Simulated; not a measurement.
# Vibrational modes of LaIrSi₃

LaIrSi₃ (space group I4mm, No. 107), with a = 4.286 Å and c = 9.877 Å. The arrows show how the atoms move in three of the vibrations at the zone centre; half a period later all arrows turn round. Modes computed with r²SCAN by linear response (a plane-wave cutoff of 500 eV and 14 × 14 × 14 k-points), at the computed lattice constants.

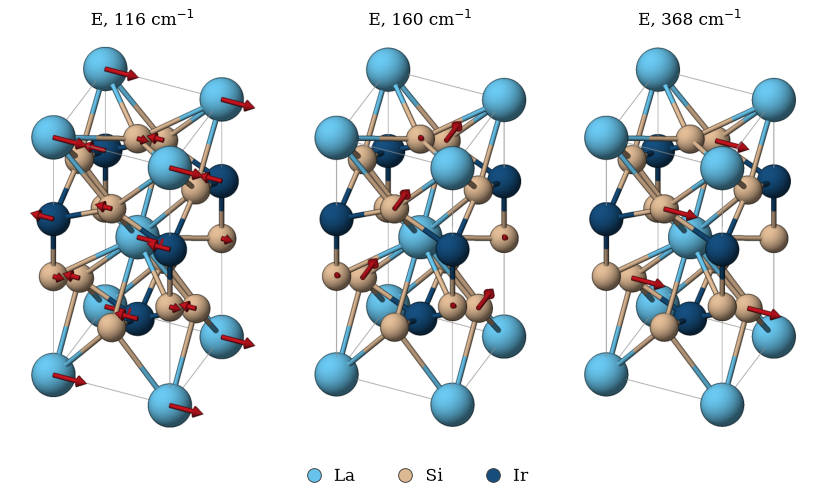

- The E mode at 116 cm⁻¹ is twofold, so the motion can also point elsewhere; in it La has 57 % of the kinetic energy.
- The E mode at 160 cm⁻¹ is twofold, so the motion can also point elsewhere; in it Si has 90 % of the kinetic energy.
- The E mode at 368 cm⁻¹ is twofold, so the motion can also point elsewhere; in it Si has 91 % of the kinetic energy.

Run time: 88 min on 4 threads of Intel Xeon Platinum 8488C (Sapphire Rapids), shared host (DFPT phonons, r2SCAN, LaSi3Ir, 5 atoms, k-mesh 14×14×14, cutoff 500 eV).
